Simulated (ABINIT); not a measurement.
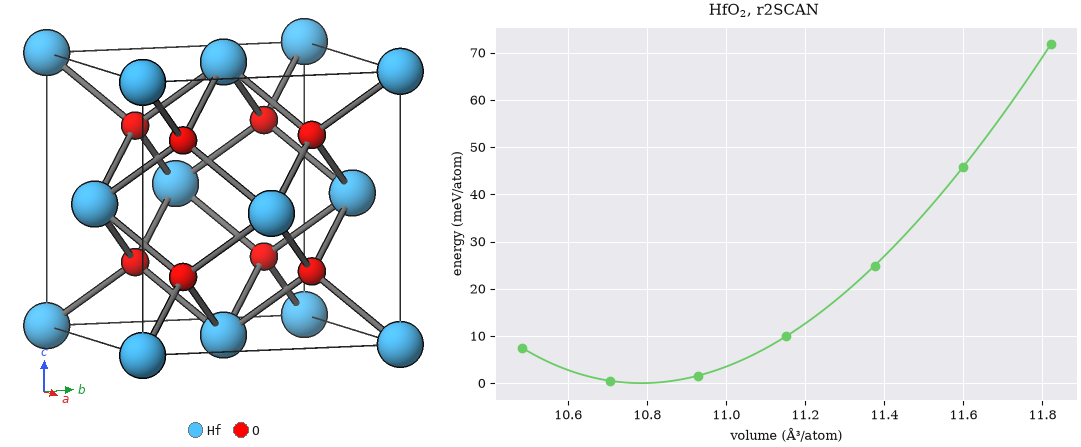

The figure shows the energy against volume for HfO₂, space group Fm-3m (No. 225). The conventional cell is drawn beside the plot.

Structure:
```
CELL_PARAMETERS angstrom
0.00000 2.55750 2.55750
2.55750 0.00000 2.55750
2.55750 2.55750 0.00000
ATOMIC_POSITIONS crystal
Hf 0.00000 0.00000 0.00000
O 0.75000 0.75000 0.75000
O 0.25000 0.25000 0.25000
```

Method: plane-wave DFT, no spin polarisation; energies at scaled volumes of the given cell, shape and fractions fixed, counted from the fit's minimum, third-order Birch-Murnaghan fit (ABINIT 10.8.3). Level: r2SCAN.

k mesh 5×5×5; occupations Fermi–Dirac; smearing width 0.05 eV; potentials unnamed-code PAW PBE default generated set, frozen core; wave cutoff 517 eV; program settings ecut fine grid 1034.03 eV.

From this curve and the settings, what does the calculation give for the pressure at the same points?

The pressure falls from 8.02 GPa at volume 10.48 Å³/atom to −20.65 GPa at 11.82 Å³/atom, and changes sign near 10.78 Å³/atom.

| volume (Å³/atom) | pressure (GPa) |
| --- | --- |
| 10.48 | 8.02 |
| 10.71 | 1.90 |
| 10.93 | −3.58 |
| 11.15 | −8.56 |
| 11.38 | −13.02 |
| 11.60 | −17.01 |
| 11.82 | −20.65 |

Keep in mind: coarse k mesh; pressures at fixed basis lie under the slope of the energies.

A run of the r2SCAN equation of state behind this (3 atoms in its input) took 9.1 min on 4 MPI ranks of Arm Neoverse N1. The command was `mpirun --bind-to none -np 4 abinit run.abi > log 2>&1`. The host was shared with other jobs.
